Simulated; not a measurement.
# Phonon branches of Tl

Tl in the hexagonal space group P6₃/mmc; a = 3.535 Å and c = 5.570 Å. Frequencies computed with r²SCAN by density-functional perturbation theory on 3 × 3 × 2 wavevectors (a plane-wave cutoff of 500 eV and 18 × 18 × 10 k-points), at the computed lattice constants.

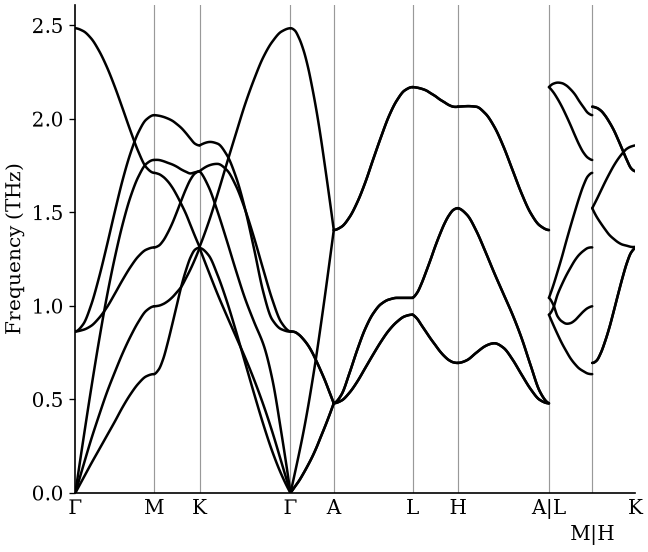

With two atoms in the primitive cell there are six branches, three of them acoustic. Next to Γ, towards M, the slopes of the three acoustic branches are 0.5, 0.9 and 1.7 km/s; these are the speeds of sound in that direction. Along Γ–A, for example, the two lowest branches coincide: they are the transverse acoustic pair, which reaches 0.48 THz at A.

| point | frequencies (THz) |
| --- | --- |
| Γ | 0.00 (3×), 0.86 (2×), 2.49 |
| M | 0.64, 1.00, 1.31, 1.71, 1.78, 2.02 |
| K | 1.31 (3×), 1.72 (2×), 1.86 |
| A | 0.48 (4×), 1.41 (2×) |
| L | 0.95 (2×), 1.04 (2×), 2.17 (2×) |
| H | 0.70 (2×), 1.52 (2×), 2.07 (2×) |

Cost of the run (DFPT phonons, r2SCAN, Tl, 2 atoms, k-mesh 18×18×10, cutoff 500 eV, q-mesh 3×3×2): 52 min of wall time on 4 threads of Intel Xeon at 2.50GHz (Skylake/Cascade Lake), shared host.
